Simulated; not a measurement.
## ThNi$_{2}$B$_{2}$C: geometry relaxation (part 1 of 2)

System: ThNi$_{2}$B$_{2}$C (I4/mmm, 6 atoms in the cell).
Method: DFT PBE, scalar-relativistic, plane waves, PAW, spin-polarised.

The structure derives from a Materials Project entry. It belongs to a series of runs on one base structure; here: volume 11.861 Å³/atom. Figures and captions count atoms from 1; the log counts them from 0 in places.

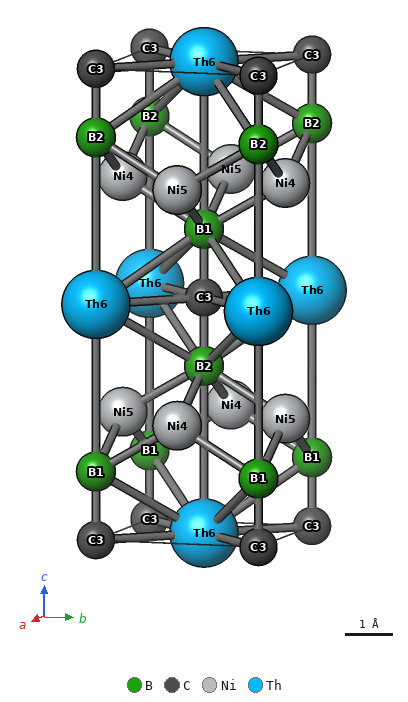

Fig. 1: The structure as given in the input (ball-and-stick view of the cell 2 times as large as that of the calculation, set on its symmetry axes, seen slightly off an axis; atoms are numbered from 1 in the order of the input).

## Summary

```csv
quantity,value
outcome,converged
space group (tolerance 0.01 Å),I4/mmm (139)
electrons treated,58
free energy,−25478.8314 eV
Fermi energy,15.716 eV
gap on the k-point mesh,none (metallic)
net moment of the cell,0.00 μB
integrated absolute moment,0.00 μB
pressure,−4.50 GPa
final volume,71.17 Å³
largest force (length of the vector) at the end,0.003 eV/Å
final cell,"a = 5.772 Å, b = 5.772 Å, c = 5.772 Å, α = 142.38°, β = 142.38°, γ = 54.26°"
hardware,"8 threads of Arm Neoverse V2, 24 GiB of memory available, shared host"
wall time,19 s (CPU time 2.3 min)
peak memory,0.67 GiB
```

## Remarks

The program warns: some starting moments were not kept. Spin–orbit coupling is left out, which matters for Th.

## The input
```yaml
crystal:
  lattice:
    - [-1.8572381071, 1.8572381071, 5.1580966488]
    - [1.8572381071, -1.8572381071, 5.1580966488]
    - [1.8572381071, 1.8572381071, -5.1580966488]
  atoms:
    - { symbol: B, position: [0.1454700079, 0.1454700079, 0.0] }
    - { symbol: B, position: [0.8545299921, 0.8545299921, 0.0] }
    - { symbol: C, position: [0.0, 0.0, 0.0] }
    - { symbol: Ni, position: [0.75, 0.25, 0.5], spin: 0.05 }
    - { symbol: Ni, position: [0.25, 0.75, 0.5], spin: -0.05 }
    - { symbol: Th, position: [0.5, 0.5, 0.0] }
basis:
  ecutwfc: 420
  ecutrho_ratio: 4
kpoints:
  mp_grid: { grid: [8, 8, 8] }
hamiltonian:
  xc: pbe
scf:
  occupations: { method: gaussian, width: 0.05 }
output:
  forces: true
  stress: true
  eigenvalues: true
  populations: true
magnetization:
  spin_polarized: true
relax:
  f_tol: 0.04
  max_steps: 40
  cell: { stress_tol: 0.4, fix: [volume] }
```

Command:
```bash
dft run input.yaml --threads 8 --pin off --max-ram 12288MiB --backend cpu --events-out ev --progress --plain --runs-dir out
```

## Output
```
basis.fft_grid_basis auto: the FFT boxes are laid along the combinations [[1, 0, 1], [0, 1, 1], [0, 0, 1]] of the cell's own vectors, 3.714, 3.714 and 5.788 Å long. The dense box has 25×25×40 points. Along the cell's own vectors, as sized, it would have 40×40×40, 2.56 times as many. Of the 8 symmetry operations that the crystal satisfies within crystal.symmetry.tolerance (time reversal apart; of a slab, those that keep its plane) the dense box along the cell's own vectors carries 8, and the one as laid loses 6 of those. basis.fft_grid_basis: typed keeps the cell's own vectors: state it where this run's energies or levels are differenced outside the engine with another run's, or held beside a run that keeps those vectors.
Th: projections on atomic orbitals take those of the free atom [Xe 4f14 5d10] 5f0 6s2 6p6 6d2 7s2, of charge +0.00 (hamiltonian.pseudopotentials.projection_atoms); the dataset's partial waves leave at most 9.8e-5 of an orbital's norm unspanned inside its sphere
Engine: dft, aarch64-unknown-linux-gnu
Pseudopotentials: kind: paw
Pseudopotential: B, paw, valence charge 3, recommended cutoff 420 eV (normal), B.paw
Pseudopotential: C, paw, valence charge 4, recommended cutoff 420 eV (normal), C.paw
Pseudopotential: Ni, paw, valence charge 18, recommended cutoff 420 eV (normal), Ni.paw
Pseudopotential: Th, paw, valence charge 12, recommended cutoff 420 eV (normal), Th.paw
Functional definition: PBE
  parameter kappa = 0.804
  parameter beta = 0.06672455060314922
  exchange = pbe_x(kappa = kappa, mu = beta*pi^2/3)
  correlation = pbe_c(beta = beta)
Crystal: 6 atoms, lattice volume = 71.168 Å³
Basis set: ecut = 420 eV, 1373 PW (Γ), FFT grids on a1+a3, a2+a3, a3, exchange–correlation on 50×50×80 points (8 copies of the dense FFT grid, shifted against one another)
Bands: 36, of which v1, the nominal top of the filled ones, is band 29 counted from 1 (28 counted from 0)
Symmetry: 8 space group operations
Space group: I-4m2 (ITA 119), of the structure as read, at distance tolerance 4.1e-5 Å
Magnetic group: BNS 139.538 (UNI 1198), of the structure as read, at distance tolerance 4.1e-5 Å
k-points: 59 of 512 (time reversal used)
Non-local potential: B, projectors of the file, l = 0: 2, l = 1: 2, l = 2: 1
Non-local potential: C, projectors of the file, l = 0: 2, l = 1: 2, l = 2: 1
Non-local potential: Ni, projectors of the file, l = 0: 3, l = 1: 2, l = 2: 3, l = 3: 1
Non-local potential: Th, projectors of the file, l = 0: 3, l = 1: 2, l = 2: 2, l = 3: 3
PAW form: soft (Blöchl's): semilocal exchange-correlation on the pseudo side does not see the compensation charge
PAW one-centre angular grid: B, 110 points (default); XC on 64 Gauss nodes
PAW one-centre angular grid: C, 110 points (default); XC on 64 Gauss nodes
PAW one-centre angular grid: Ni, 590 points (default); XC on 64 Gauss nodes
PAW one-centre angular grid: Th, 590 points (default); XC on 64 Gauss nodes
Initial density: superposition of atomic densities (chi_scale 0.1, normalization cell, long waves kept (reshape's long-wave potential 0.01 eV rms))
Starting moments: Σ|m| = 0.1 μB on 2 of 6 sites
Starting magnetic order: antiferromagnet; an inversion exchanges its spin sublattices: spin-degenerate at every k-point
Initial wavefunctions: pseudopotential atomic-orbital guess
Functional: x = pbe(κ = 0.804, μ = 0.2195149727645171), c = pbe(β = 0.06672455060314922)
SCF iter   1: F=—  HF=-25482.182515 eV  |F-HF|=—  |Δ(HF+E_count)|=         —  Δρ=8.68e-2 (↑8.68e-2 ↓8.68e-2)  dr2=2.17e1  dr2_m=2.04e-4  M=0.000 μB ∫|m|=0.087 μB  β_m=0.30  ethr=3.10e-3  ⟨swp⟩=5.1  Hψ=14942  notcnv=0  defer=4
Mixer restart at iter 1: flushing history
preconditioner: auto → Kerker (q_TF=auto, 2.637 Å⁻¹)  [metal: Δε(μ)=0.011 eV  Ē_g=8.480 eV  σ=0.050 eV  W_gap=0.12  n_scr=24 (ndim 8)  ℏωp=27.8 eV  f_vac=0.000  D(μ)=5.46/eV (n_scr^D=62)]
spin=Collinear: Kerker preconditioning applied to the charge; magnetization (m = ρ↑ − ρ↓) channel mixes plain (no charge-response kernel on spin).
SCF iter   2: F=—  HF=-25476.472224 eV  |F-HF|=—  |Δ(HF+E_count)|=    5.71e0  Δρ=3.24e-2 (↑3.24e-2 ↓3.24e-2)  dr2=2.75e0  dr2_m=4.15e-4  M=0.000 μB ∫|m|=0.074 μB  β_m=0.29  ethr=3.10e-3  ⟨swp⟩=3.1  Hψ=9796  notcnv=0  defer=252
SCF iter   3: F=—  HF=-25477.136834 eV  |F-HF|=—  |Δ(HF+E_count)|=   6.65e-1  Δρ=1.85e-2 (↑1.85e-2 ↓1.85e-2)  dr2=1.22e0  dr2_m=5.82e-4  M=0.000 μB ∫|m|=0.066 μB  β_m=0.52  ethr=3.10e-3  ⟨swp⟩=2.1  Hψ=6926  notcnv=0  defer=256
SCF iter   4: F=—  HF=-25478.405703 eV  |F-HF|=—  |Δ(HF+E_count)|=    1.27e0  Δρ=1.89e-2 (↑1.89e-2 ↓1.89e-2)  dr2=9.32e-1  dr2_m=7.52e-4  M=-0.000 μB ∫|m|=0.040 μB  β_m=0.76  ethr=2.10e-3  ⟨swp⟩=2.8  Hψ=7022  notcnv=0  defer=256
SCF iter   5: F=—  HF=-25478.832535 eV  |F-HF|=—  |Δ(HF+E_count)|=   4.27e-1  Δρ=4.05e-3 (↑4.05e-3 ↓4.05e-3)  dr2=1.04e-1  dr2_m=1.91e-4  M=0.000 μB ∫|m|=0.018 μB  β_m=0.82  ethr=1.61e-3  ⟨swp⟩=2.7  Hψ=6974  notcnv=0  defer=266
SCF iter   6: F=—  HF=-25478.822714 eV  |F-HF|=—  |Δ(HF+E_count)|=         —  Δρ=1.88e-3 (↑1.87e-3 ↓1.88e-3)  dr2=7.37e-3  dr2_m=1.46e-4  M=-0.000 μB ∫|m|=0.007 μB  β_m=0.82  ethr=1.80e-4  ⟨swp⟩=2.3  Hψ=6190  notcnv=0  defer=268
Mixer restart at iter 6: flushing history
SCF iter   7: F=—  HF=-25478.823972 eV  |F-HF|=—  |Δ(HF+E_count)|=   1.26e-3  Δρ=1.47e-3 (↑1.47e-3 ↓1.45e-3)  dr2=6.03e-3  dr2_m=3.32e-5  M=0.000 μB ∫|m|=0.003 μB  β_m=0.71  ethr=1.27e-5  ⟨swp⟩=2.1  Hψ=6634  notcnv=0  defer=268
SCF iter   8: F=—  HF=-25478.823071 eV  |F-HF|=—  |Δ(HF+E_count)|=   9.01e-4  Δρ=1.95e-3 (↑1.94e-3 ↓1.95e-3)  dr2=6.09e-3  dr2_m=1.79e-5  M=0.000 μB ∫|m|=0.003 μB  β_m=0.58  ethr=1.04e-5  ⟨swp⟩=2.1  Hψ=7181  notcnv=0  defer=268
SCF iter   9: F=—  HF=-25478.823002 eV  |F-HF|=—  |Δ(HF+E_count)|=   6.93e-5  Δρ=2.57e-4 (↑2.57e-4 ↓2.54e-4)  dr2=1.43e-4  dr2_m=7.75e-7  M=0.000 μB ∫|m|=0.001 μB  β_m=0.79  ethr=1.04e-5  ⟨swp⟩=2.1  Hψ=6432  notcnv=0  defer=262
SCF iter  10: F=—  HF=-25478.823101 eV  |F-HF|=—  |Δ(HF+E_count)|=   9.94e-5  Δρ=1.16e-4 (↑9.56e-5 ↓1.16e-4)  dr2=2.51e-5  dr2_m=9.75e-8  M=-0.000 μB ∫|m|=0.000 μB  β_m=0.80  ethr=2.46e-7  ⟨swp⟩=2.7  Hψ=7461  notcnv=0  defer=264
SCF iter  11: F=—  HF=-25478.823101 eV  |F-HF|=—  |Δ(HF+E_count)|=   2.85e-7  Δρ=2.22e-4 (↑2.22e-4 ↓2.10e-4)  dr2=8.64e-5  dr2_m=2.65e-8  M=-0.000 μB ∫|m|=0.000 μB  β_m=0.80  ethr=4.32e-8  ⟨swp⟩=2.0  Hψ=7547  notcnv=0  defer=268
SCF iter  12: F=—  HF=-25478.823093 eV  |F-HF|=—  |Δ(HF+E_count)|=   8.22e-6  Δρ=2.42e-5 (↑2.42e-5 ↓2.42e-5)  dr2=1.26e-6  dr2_m=8.20e-9  M=-0.000 μB ∫|m|=0.000 μB  β_m=0.90  ethr=4.32e-8  ⟨swp⟩=2.4  Hψ=7184  notcnv=0  defer=268
SCF iter  13: F=—  HF=-25478.823093 eV  |F-HF|=—  |Δ(HF+E_count)|=   3.42e-7  Δρ=1.18e-5 (↑1.18e-5 ↓1.17e-5)  dr2=3.21e-7  dr2_m=1.30e-11  M=-0.000 μB ∫|m|=0.000 μB  β_m=0.95  ethr=2.17e-9  ⟨swp⟩=2.0  Hψ=5878  notcnv=0  defer=268
SCF iter  14: F=—  HF=-25478.823093 eV  |F-HF|=—  |Δ(HF+E_count)|=   1.10e-7  Δρ=1.20e-5 (↑1.20e-5 ↓1.19e-5)  dr2=3.49e-7  dr2_m=1.55e-11  M=-0.000 μB ∫|m|=0.000 μB  β_m=0.98  ethr=5.54e-10  ⟨swp⟩=1.0  Hψ=4250  notcnv=0  defer=268
SCF iter  15: F=—  HF=-25478.823093 eV  |F-HF|=—  |Δ(HF+E_count)|=   1.54e-8  Δρ=8.96e-7 (↑8.96e-7 ↓8.40e-7)  dr2=2.24e-9  dr2_m=6.89e-13  M=-0.000 μB ∫|m|=0.000 μB  β_m=0.99  ethr=5.54e-10  ⟨swp⟩=2.0  Hψ=5663  notcnv=0  defer=268
SCF iter  16: F=-25478.823093 eV  HF=-25478.823093 eV  |F-HF|=5.71e-10  |Δ(HF+E_count)|=  2.91e-10  Δρ=5.45e-7 (↑4.85e-7 ↓5.45e-7)  dr2=6.38e-10  dr2_m=6.79e-13  M=-0.000 μB ∫|m|=0.000 μB  ethr=3.85e-12  ⟨swp⟩=8.4  Hψ=15106  notcnv=0
WARN: the starting moments were not kept: the SCF closed with an absolute magnetisation of 8.1e-7 μB, where they sum to 0.1 μB in size (2 sites). That is at most 0.1 of that sum. Measured as dr2_m measures the in/out step, that magnetisation stands 5.8e-13 eV from none, at or under the dr2_threshold of 1.0e-7 eV: it is no larger than a step whose dr2_m would equal this threshold. The system may hold no moment; this SCF shows only that its start led to no more than that. To try another start: raise the starting moments (crystal.atoms[].spin, magnetization.per_species, magnetization.initial_magnetization, or on a non-collinear deck that types none of these the spinor_matrix: blocks that start its atoms; where the total moment is fixed, keep their sum and leave initial_magnetization as it is; typed ones take the place of any that the run laid by itself, positive ones on a crystal's lanthanoids without a Hubbard term where scf.initial_density.shell_occupations: [] is typed) or, if the notice of its spin-set hold's release reads "site moments contracting" or "site moments show no strong build", lengthen the hold (scf.mixing.spin_hold: { on: { confirm: 4 } }). Each may lead to a state that holds a moment. A second SCF, from the converged charge density, with the starting moments and any scf.initial_density.shell_occupations laid on it anew, would have followed, and was not run: the deck does not ask for one (magnetization.retry_lost_moments is false, the default). To let it run, set magnetization.retry_lost_moments: true and run the deck again, where that key's refused combinations let it; where memory then withholds it, that run's warning says so.
SCF 1 converged in 16 iterations: F = -25478.823093 eV  dr2 = 6.38e-10
  greatest PAW one-centre occupation: 1.000 electrons in one spin orbital (limit 2), on the Ni atom at site 3 (counted from 0), in its partial waves of l = 1
relax step   1: F+E_penalty+E_count = -25478.82309306 eV  Δ(F+E_penalty+E_count) = +0.000e0 eV  max|allowed force component| = 4.123e-1 eV/Å  Δτ_max = 0.0000 Å  P = -3.823 GPa  Ω = 71.168 Å³  fix = [volume]  reactions: volume -3.823 GPa  (16 SCF iters, dr2 threshold 1.00e-7 eV, accepted)
Basis set: ecut = 420 eV, 1365 PW (Γ), FFT grids on a1+a3, a2+a3, a3, exchange–correlation on 50×50×80 points (8 copies of the dense FFT grid, shifted against one another)
Initial density: handed on by an earlier stage of this run
Starting moments: Σ|m| = 0.1 μB on 2 of 6 sites; this step starts from the density that it was given
Initial wavefunctions: those handed on with the density
iter 1 solved again at ethr=2.96e-6 eV; its pass at ethr=3.10e-3 eV (dr2=1.72e-3 eV) is discarded
SCF iter   1: F=—  HF=-25478.828099 eV  |F-HF|=—  |Δ(HF+E_count)|=         —  Δρ=7.22e-4 (↑7.22e-4 ↓7.22e-4)  dr2=1.66e-3  dr2_m=6.57e-9  M=0.000 μB ∫|m|=0.000 μB  β_m=0.65  ethr=2.96e-6  ⟨swp⟩=1.6  Hψ=16622  notcnv=0
preconditioner: auto → Kerker (q_TF=auto, 2.637 Å⁻¹)  [metal: Δε(μ)=0.004 eV  Ē_g=7.847 eV  σ=0.050 eV  W_gap=0.04  n_scr=24 (ndim 8)  ℏωp=27.8 eV  f_vac=0.000  D(μ)=4.05/eV (n_scr^D=32)]
spin=Collinear: Kerker preconditioning applied to the charge; magnetization (m = ρ↑ − ρ↓) channel mixes plain (no charge-response kernel on spin).
SCF iter   2: F=—  HF=-25478.827754 eV  |F-HF|=—  |Δ(HF+E_count)|=   3.45e-4  Δρ=2.99e-4 (↑2.99e-4 ↓2.99e-4)  dr2=2.40e-4  dr2_m=9.70e-10  M=-0.000 μB ∫|m|=0.000 μB  β_m=0.53  ethr=2.86e-6  ⟨swp⟩=2.0  Hψ=6194  notcnv=0
SCF iter   3: F=—  HF=-25478.827801 eV  |F-HF|=—  |Δ(HF+E_count)|=   4.68e-5  Δρ=1.79e-4 (↑1.79e-4 ↓1.79e-4)  dr2=6.80e-5  dr2_m=1.85e-10  M=-0.000 μB ∫|m|=0.000 μB  β_m=0.51  ethr=4.13e-7  ⟨swp⟩=2.0  Hψ=5936  notcnv=0
SCF iter   4: F=—  HF=-25478.827777 eV  |F-HF|=—  |Δ(HF+E_count)|=   2.41e-5  Δρ=1.05e-4 (↑1.05e-4 ↓1.05e-4)  dr2=5.14e-5  dr2_m=2.38e-11  M=-0.000 μB ∫|m|=0.000 μB  β_m=0.58  ethr=1.17e-7  ⟨swp⟩=2.0  Hψ=5960  notcnv=0
SCF iter   5: F=—  HF=-25478.827781 eV  |F-HF|=—  |Δ(HF+E_count)|=   4.84e-6  Δρ=5.26e-5 (↑5.26e-5 ↓5.26e-5)  dr2=1.82e-5  dr2_m=4.42e-13  M=-0.000 μB ∫|m|=0.000 μB  β_m=0.79  ethr=8.87e-8  ⟨swp⟩=2.0  Hψ=5726  notcnv=0
SCF iter   6: F=—  HF=-25478.827777 eV  |F-HF|=—  |Δ(HF+E_count)|=   4.03e-6  Δρ=2.75e-5 (↑2.75e-5 ↓2.75e-5)  dr2=1.25e-6  dr2_m=3.94e-14  M=0.000 μB ∫|m|=0.000 μB  β_m=0.89  ethr=3.14e-8  ⟨swp⟩=2.0  Hψ=6056  notcnv=0
SCF iter   7: F=—  HF=-25478.827779 eV  |F-HF|=—  |Δ(HF+E_count)|=   1.23e-6  Δρ=1.48e-5 (↑1.48e-5 ↓1.48e-5)  dr2=4.38e-7  dr2_m=9.42e-15  M=0.000 μB ∫|m|=0.000 μB  β_m=0.95  ethr=2.16e-9  ⟨swp⟩=2.0  Hψ=5866  notcnv=0
SCF iter   8: F=—  HF=-25478.827779 eV  |F-HF|=—  |Δ(HF+E_count)|=   4.50e-7  Δρ=1.79e-5 (↑1.79e-5 ↓1.79e-5)  dr2=8.63e-7  dr2_m=1.04e-14  M=0.000 μB ∫|m|=0.000 μB  β_m=0.93  ethr=7.55e-10  ⟨swp⟩=2.0  Hψ=6030  notcnv=0
SCF iter   9: F=-25478.827779 eV  HF=-25478.827779 eV  |F-HF|=2.83e-7  |Δ(HF+E_count)|=   4.19e-8  Δρ=1.12e-5 (↑1.12e-5 ↓1.12e-5)  dr2=2.87e-7  dr2_m=2.31e-15  M=0.000 μB ∫|m|=0.000 μB  ethr=7.55e-10  ⟨swp⟩=2.4  Hψ=13219  notcnv=0
the starting moments were not kept: the SCF closed with an absolute magnetisation of 6.2e-8 μB, where they sum to 0.1 μB in size (2 sites). That is at most 0.1 of that sum. Measured as dr2_m measures the in/out step, that magnetisation stands 1.5e-15 eV from none, at or under the dr2_threshold of 6.0e-7 eV: it is no larger than a step whose dr2_m would equal this threshold.
SCF 2 converged in 9 iterations: F = -25478.827779 eV  dr2 = 2.87e-7
relax step   2: F+E_penalty+E_count = -25478.82777873 eV  Δ(F+E_penalty+E_count) = -4.686e-3 eV  max|allowed force component| = 2.683e-1 eV/Å  Δτ_max = 0.0078 Å  P = -4.071 GPa  Ω = 71.168 Å³  energy of the carried Pulay correction = -1.133e-17 eV  fix = [volume]  reactions: volume -4.071 GPa  (9 SCF iters, dr2 threshold 6.00e-7 eV, accepted)
iter 1 solved again at ethr=1.21e-5 eV; its pass at ethr=3.10e-3 eV (dr2=7.02e-3 eV) is discarded
```
